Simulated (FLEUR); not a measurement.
System: Pt, space group Im-3m (No. 229).

The given structure:
```cif
data_structure
_symmetry_space_group_name_H-M 'P 1'
_symmetry_Int_Tables_number 1
_cell_length_a 2.7439
_cell_length_b 2.7439
_cell_length_c 2.7439
_cell_angle_alpha 109.471
_cell_angle_beta 109.471
_cell_angle_gamma 109.471
_cell_volume 15.90
loop_
_atom_site_label
_atom_site_type_symbol
_atom_site_fract_x
_atom_site_fract_y
_atom_site_fract_z
_atom_site_occupancy
Pt1 Pt 0.00000 0.00000 0.00000 1
```

How it was computed, with FLEUR MaX-R8.1 (later development tree): all-electron LAPW DFT, no spin polarisation; energies at scaled volumes of the given cell, shape and fractions fixed, counted from the fit's minimum, third-order Birch-Murnaghan fit. Level: PBEsol.

| setting | value |
| --- | --- |
| k mesh | 12×12×12 |
| occupations | Fermi–Dirac |
| smearing width | 0.05 eV |
| potentials | all electron |
| program settings | basis FLAPW, kmax 4.17 1/bohr |

Describe the result: the energy against volume. The volume takes the values 14.95, 15.27, 15.59, 15.90, 16.22, 16.54, 16.86 Å³/atom.

A third-order Birch–Murnaghan fit gives V0 = 15.20 Å³/atom, B0 = 275 GPa and B′ = 5.2. The energy is 4 meV/atom at volume 14.95 Å³/atom and 126 meV/atom at 16.86 Å³/atom; the lowest computed point is at volume 15.27 Å³/atom (0 meV/atom), and no other minimum shows.

```json
{"volume (Å³/atom)": "14.95", "energy (meV/atom)": "4"}
{"volume (Å³/atom)": "15.27", "energy (meV/atom)": "0"}
{"volume (Å³/atom)": "15.59", "energy (meV/atom)": "8"}
{"volume (Å³/atom)": "15.90", "energy (meV/atom)": "26"}
{"volume (Å³/atom)": "16.22", "energy (meV/atom)": "52"}
{"volume (Å³/atom)": "16.54", "energy (meV/atom)": "86"}
{"volume (Å³/atom)": "16.86", "energy (meV/atom)": "126"}
```

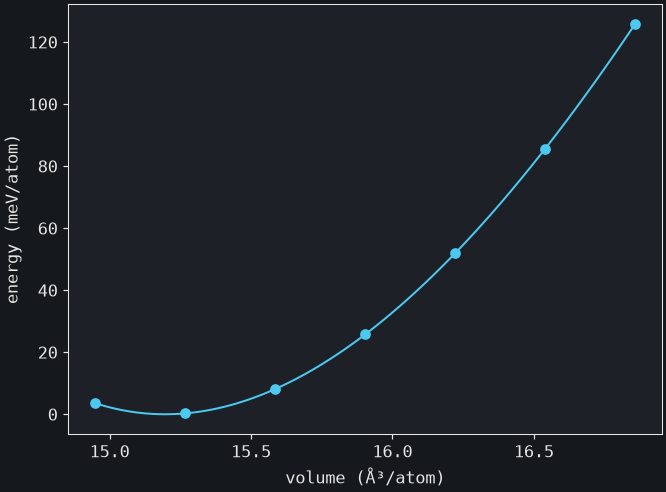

Limits of the calculation: spin-orbit coupling left out, heavy elements.
